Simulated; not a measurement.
# Mode Grüneisen parameters of MgS

Niningerite (MgS, space group Fm3̄m, No. 225), with a = 5.182 Å. Phonons computed with PBEsol from force constants that density-functional perturbation theory gave on 4 × 4 × 4 wavevectors (a plane-wave cutoff of 420 eV and 8 × 8 × 8 k-points).

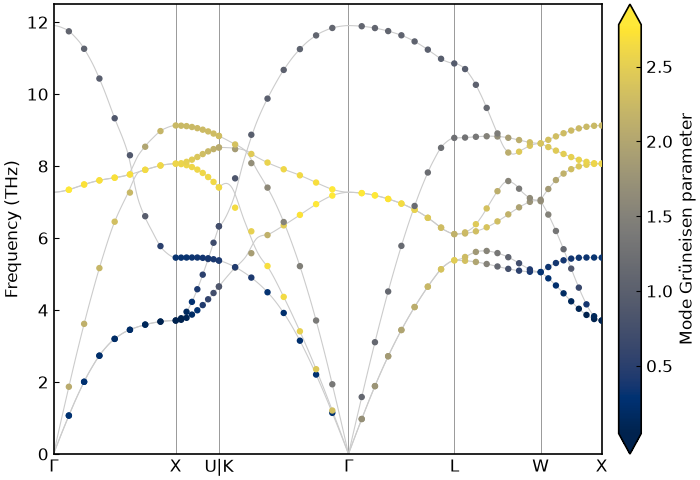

The Grüneisen parameter of a mode, −d ln ω / d ln V, tells how its frequency responds to a change of volume; here it comes from phonons at 98.5 and 101.5 % of the volume. Apart from Γ itself it runs on this path from 0.01 (at X, 3.71 THz) to 2.82 (between Γ and K, about 12 % of the way from Γ, 7.18 THz). All the modes shown soften when the crystal expands.

Cost of the run (DFPT phonons, PBEsol, MgS, 2 atoms, k-mesh 8×8×8, cutoff 420 eV, q-mesh 4×4×4): 55 s of wall time on 4 threads of Arm Neoverse V1, shared host.
